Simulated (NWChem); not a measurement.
## Run report: SiCl2, property calculation (part 1 of 2)

SiCl2, SMILES Cl[Si]Cl, computed with PBE0/MINI, RKS, COSMO solvent thf (NWChem 7.3.0).

The geometry comes from this level: PBE0-D4/def2-TZVP.

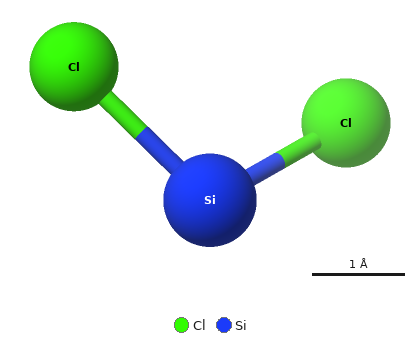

Fig. 1: The structure (ball-and-stick view, seen at a tilt).

## Results in brief

- outcome: converged
- total energy: −1203.475800 hartree
- solvation energy: −0.003849 hartree
- basis functions: 27
- HOMO: −8.39 eV
- LUMO: −3.80 eV
- dipole moment: 1.60 D
- hardware: 1 thread of Intel Xeon (Granite Rapids), 64 GiB of memory available, shared host
- wall time: 2.8 s
- peak memory: 0.1 GiB

## The input
```
start cl2si
title "Cl2Si properties"
memory total 2200 mb

geometry units au noautosym nocenter noautoz
 Cl     0.55520154     3.03074276     0.63872743
 Si    -1.45527809    -0.01965315    -0.79746442
 Cl     0.90007655    -3.01108961     0.15873699
end

basis spherical bse
 Cl library MINI
 Si library MINI
end

cosmo
 dielec 7.4257
end

dft
 xc pbe0
 grid medium
 mulliken
 print medium
end

property
 dipole
 efieldgrad
 moldenfile
 molden_norm janpa
end

task dft property
```

Launch command:
```bash
nwchem cl2si.nw > cl2si.out
```

## Log
```
Northwest Computational Chemistry Package (NWChem) 7.3.0
             --------------------------------------------------------

           Job information
           ---------------

    nwchem branch   = 7.3.0
    use scalapack   = T
    input           = cl2si.nw
    prefix          = cl2si.
    data base       = ./cl2si.db
    status          = startup
    nproc           =        1

           Memory information
           ------------------

    heap     =     72089594 doubles =      550.0 Mbytes
    stack    =     72089599 doubles =      550.0 Mbytes
    global   =    144179200 doubles =     1100.0 Mbytes (distinct from heap & stack)
    total    =    288358393 doubles =     2200.0 Mbytes
    verify   = yes
    hardfail = no

           Directory information
           ---------------------

  0 permanent = .
  0 scratch   = .

                                NWChem Input Module
                                -------------------

                                 Cl2Si properties
                                 ----------------

                             Geometry "geometry" -> ""
                             -------------------------

 Output coordinates in a.u. (scale by  1.000000000 to convert to a.u.)

  No.       Tag          Charge          X              Y              Z
 ---- ---------------- ---------- -------------- -------------- --------------
    1 Cl                  17.0000     0.55520154     3.03074276     0.63872743
    2 Si                  14.0000    -1.45527809    -0.01965315    -0.79746442
    3 Cl                  17.0000     0.90007655    -3.01108961     0.15873699

      Atomic Mass
      -----------

      Cl                34.968850
      Si                27.976930

 Effective nuclear repulsion energy (a.u.)     168.8620063638

            Nuclear Dipole moment (a.u.)
            ----------------------------
        X                 Y               Z
 ---------------- ---------------- ----------------
     4.3658342700     0.0589594500     2.3923932600

            XYZ format geometry
            -------------------
     3
 geometry
 Cl                    0.29380002     1.60380012     0.33800002
 Si                   -0.77010006    -0.01040000    -0.42200003
 Cl                    0.47630003    -1.59340012     0.08400000

 ==============================================================================
                                internuclear distances
 ------------------------------------------------------------------------------
       center one      |      center two      | atomic units |       a.u.
 ------------------------------------------------------------------------------
    2 Si               |   1 Cl               |     3.92551  |     3.92551
    3 Cl               |   2 Si               |     3.92565  |     3.92565
 ------------------------------------------------------------------------------
                         number of included internuclear distances:          2
 ==============================================================================

 ==============================================================================
                                 internuclear angles
 ------------------------------------------------------------------------------
        center 1       |       center 2       |       center 3       |  degrees
 ------------------------------------------------------------------------------
    1 Cl               |   2 Si               |   3 Cl               |   101.29
 ------------------------------------------------------------------------------
                            number of included internuclear angles:          1
 ==============================================================================

                      Basis "ao basis" -> "" (spherical)
                      -----
  [basis functions not shown]

 Summary of "ao basis" -> "" (spherical)
 ------------------------------------------------------------------------------
       Tag                 Description            Shells   Functions and Types
 ---------------- ------------------------------  ------  ---------------------
 Cl                           MINI                   5        9   3s2p
 Si                           MINI                   5        9   3s2p

                              NWChem Property Module
                              ----------------------

                                 Cl2Si properties

  itol2e modified to match energy
  convergence criterion.

                                 NWChem DFT Module
                                 -----------------

                                 Cl2Si properties

 Summary of "ao basis" -> "ao basis" (spherical)
 ------------------------------------------------------------------------------
       Tag                 Description            Shells   Functions and Types
 ---------------- ------------------------------  ------  ---------------------
 Cl                           MINI                   5        9   3s2p
 Si                           MINI                   5        9   3s2p

 in cosmo_initialize ...

 solvent parameters
 solvname_short: unkn
 solvname_long:  unknown
 dielec:        7.4257

          ---------------
          -cosmo- solvent
          ---------------
 Cosmo: York-Karplus, doi: 10.1021/jp992097l
 dielectric constant -eps-     =   7.43
 screen = (eps-1)/(eps    )    =   0.86533
 surface charge correction     = lagrangian

   van der Waals surface
 --------------------------

 ---------- ATOMIC COORDINATES (A.U.) ------------ VDWR(ANG.) --
     1    0.55520154    3.03074276    0.63872743     2.050
     2   -1.45527809   -0.01965315   -0.79746442     2.457
     3    0.90007655   -3.01108961    0.15873699     2.050
 number of segments per atom =         32
 number of   points per atom =         32
 atom (   nspa,  nppa )
 ----------------------
    1 (     23,     0 )       0
    2 (     24,     0 )       0
    3 (     23,     0 )       0
 number of -cosmo- surface points =       70
 molecular surface =    111.964 angstrom**2
 molecular volume  =     99.367 angstrom**3
 G(cav/disp)       =      1.420 kcal/mol
 -lineq- algorithm             =   0
 -bem- low  level              =   2
 -bem- from -octahedral-
 gaussian surface charge width =   4.50000
 degree of switching           =   1.00000
 switching function tolerance  =   0.00010
 atomic radii =
 --------------
    1 17.000  2.050
    2 14.000  2.457
    3 17.000  2.050
 ...... end of -cosmo- initialization ......

  Caching 1-el integrals
  itol2e modified to match energy
  convergence criterion.

            General Information
            -------------------
          SCF calculation type: DFT
          Wavefunction type:  closed shell.
          No. of atoms     :     3
          No. of electrons :    48
           Alpha electrons :    24
            Beta electrons :    24
          Charge           :     0
          Spin multiplicity:     1
          Use of symmetry is: off; symmetry adaption is: off
          Maximum number of iterations:  50
          AO basis - number of functions:    27
                     number of shells:    15
          Convergence on energy requested:  1.00D-07
          Convergence on density requested:  1.00D-05
          Convergence on gradient requested:  5.00D-04

              XC Information
              --------------
                         PBE0 Method XC Functional
                     Hartree-Fock (Exact) Exchange  0.250
          PerdewBurkeErnzerhof Exchange Functional  0.750
            Perdew 1991 LDA Correlation Functional  1.000 local
           PerdewBurkeErnz. Correlation Functional  1.000 non-local

             Grid Information
             ----------------
          Grid used for XC integration:  fine
          Radial quadrature: Mura-Knowles
          Angular quadrature: Lebedev.
          Tag              B.-S. Rad. Rad. Pts. Rad. Cut. Ang. Pts.
          ---              ---------- --------- --------- ---------
          Cl                  1.00      123          10.0       770
          Si                  1.10      123           8.0       770
          Grid pruning is: on
          Number of quadrature shells:   369
          Spatial weights used:  Erf1

          Convergence Information
          -----------------------
          Convergence aids based upon iterative change in
          total energy or number of iterations.
          Levelshifting, if invoked, occurs when the
          HOMO/LUMO gap drops below (HL_TOL):  1.00D-02
          DIIS, if invoked, will attempt to extrapolate
          using up to (NFOCK): 10 stored Fock matrices.

                    Damping( 0%)  Levelshifting(0.5)       DIIS
                  --------------- ------------------- ---------------
          dE  on:    start            ASAP                start
          dE off:    2 iters         50 iters            50 iters

      Screening Tolerance Information
      -------------------------------
          Density screening/tol_rho:  1.00D-11
          AO Gaussian exp screening on grid/accAOfunc:  16
          CD Gaussian exp screening on grid/accCDfunc:  20
          XC Gaussian exp screening on grid/accXCfunc:  20
          Schwarz screening/accCoul:  1.00D-08

      Superposition of Atomic Density Guess
      -------------------------------------

 Sum of atomic energies:       -1201.88804779

      Non-variational initial energy
      ------------------------------

 Total energy =   -1202.297030
 1-e energy   =   -2001.299672
 2-e energy   =     630.140635
 HOMO         =      -0.259744
 LUMO         =      -0.029931

   Time after variat. SCF:      0.1

     ---------------------------------------------
      Total Density - Mulliken Population Analysis
     ---------------------------------------------

    Atom       Charge   Shell Charges
 -----------   ------   -------------------------------------------------------
    1 Cl  17    17.55   2.00  2.00  1.94  5.99  5.62
    2 Si  14    12.91   2.00  2.00  1.80  5.95  1.16
    3 Cl  17    17.55   2.00  2.00  1.94  5.99  5.62
   Time prior to 1st pass:      0.1

 Grid_pts file          = ./cl2si.gridpts.0
 Record size in doubles =  12289        No. of grid_pts per rec  =   3070
 Max. records in memory =    103        Max. recs in file   = *********

           Memory utilization after 1st SCF pass:
           Heap Space remaining (MW):       37.27            37267586
          Stack Space remaining (MW):       72.09            72089308

   convergence    iter        energy       DeltaE   RMS-Dens  Diis-err    time
 ---------------- ----- ----------------- --------- --------- ---------  ------
     COSMO gas phase
 d= 0,ls=0.0,diis     1  -1203.4176133042 -1.37D+03  6.07D-02  1.66D-01     0.3
 d= 0,ls=0.0,diis     2  -1203.4201443506 -2.53D-03  3.18D-02  1.64D-01     0.4
 d= 0,ls=0.0,diis     3  -1203.4715863244 -5.14D-02  3.03D-03  1.03D-03     0.6
 d= 0,ls=0.0,diis     4  -1203.4719504506 -3.64D-04  1.10D-04  1.13D-06     0.7
 d= 0,ls=0.0,diis     5  -1203.4719508754 -4.25D-07  1.16D-05  3.22D-09     0.9
 d= 0,ls=0.0,diis     6  -1203.4719508770 -1.57D-09  4.19D-06  1.54D-09     1.1

           Memory utilization after 1st SCF pass:
           Heap Space remaining (MW):       37.27            37267282
          Stack Space remaining (MW):       72.09            72089308

   convergence    iter        energy       DeltaE   RMS-Dens  Diis-err    time
 ---------------- ----- ----------------- --------- --------- ---------  ------
     COSMO solvation phase
 d= 0,ls=0.0,diis     1  -1203.4754768893 -3.53D-03  4.18D-03  7.17D-04     1.2
 d= 0,ls=0.0,diis     2  -1203.4756728548 -1.96D-04  1.61D-03  3.48D-04     1.4
 d= 0,ls=0.0,diis     3  -1203.4757997949 -1.27D-04  5.35D-05  1.95D-07     1.6
 d= 0,ls=0.0,diis     4  -1203.4757999036 -1.09D-07  1.23D-05  6.79D-09     1.9
 d= 0,ls=0.0,diis     5  -1203.4757999074 -3.74D-09  8.00D-07  1.94D-11     2.1

         Total DFT energy =    -1203.475799907388
      One electron energy =    -1999.969203788452
           Coulomb energy =      704.602330526098
    Exchange-Corr. energy =      -76.864965165098
 Nuclear repulsion energy =      168.862006363830

             COSMO energy =       -0.105967843766

 Numeric. integr. density =       48.000000016009

     Total iterative time =      2.0s

                                   COSMO solvation results
                                   -----------------------

                 gas phase energy =     -1203.471950876965
                 sol phase energy =     -1203.475799907388
 (electrostatic) solvation energy =         0.003849030423 (    2.42 kcal/mol)

                       DFT Final Molecular Orbital Analysis
                       ------------------------------------

 Vector    1  Occ=2.000000D+00  E=-1.009819D+02
              MO Center=  4.2D-01, -6.6D-01,  1.6D-01, r^2= 2.1D+00
   Bfn.  Coefficient  Atom+Function         Bfn.  Coefficient  Atom+Function
  ----- ------------  ---------------      ----- ------------  ---------------
    19      0.829501  3 Cl s                  1      0.534630  1 Cl s
    20      0.041179  3 Cl s                  2      0.026554  1 Cl s

 Vector    2  Occ=2.000000D+00  E=-1.009817D+02
              MO Center=  3.5D-01,  6.7D-01,  2.6D-01, r^2= 2.1D+00
   Bfn.  Coefficient  Atom+Function         Bfn.  Coefficient  Atom+Function
  ----- ------------  ---------------      ----- ------------  ---------------
     1      0.829511  1 Cl s                 19     -0.534645  3 Cl s
     2      0.041151  1 Cl s                 20     -0.026510  3 Cl s

 Vector    3  Occ=2.000000D+00  E=-6.598124D+01
              MO Center= -7.7D-01, -1.0D-02, -4.2D-01, r^2= 4.8D-03
   Bfn.  Coefficient  Atom+Function         Bfn.  Coefficient  Atom+Function
  ----- ------------  ---------------      ----- ------------  ---------------
    10      0.988327  2 Si s                 11      0.045767  2 Si s

 Vector    4  Occ=2.000000D+00  E=-9.509034D+00
              MO Center=  4.7D-01, -1.6D+00,  8.4D-02, r^2= 8.2D-02
   Bfn.  Coefficient  Atom+Function         Bfn.  Coefficient  Atom+Function
  ----- ------------  ---------------      ----- ------------  ---------------
    20      1.024823  3 Cl s                 19     -0.298005  3 Cl s
     2      0.040392  1 Cl s

 Vector    5  Occ=2.000000D+00  E=-9.508941D+00
              MO Center=  2.9D-01,  1.6D+00,  3.4D-01, r^2= 8.2D-02
   Bfn.  Coefficient  Atom+Function         Bfn.  Coefficient  Atom+Function
  ----- ------------  ---------------      ----- ------------  ---------------
     2      1.024825  1 Cl s                  1     -0.298005  1 Cl s
    20     -0.040423  3 Cl s
```
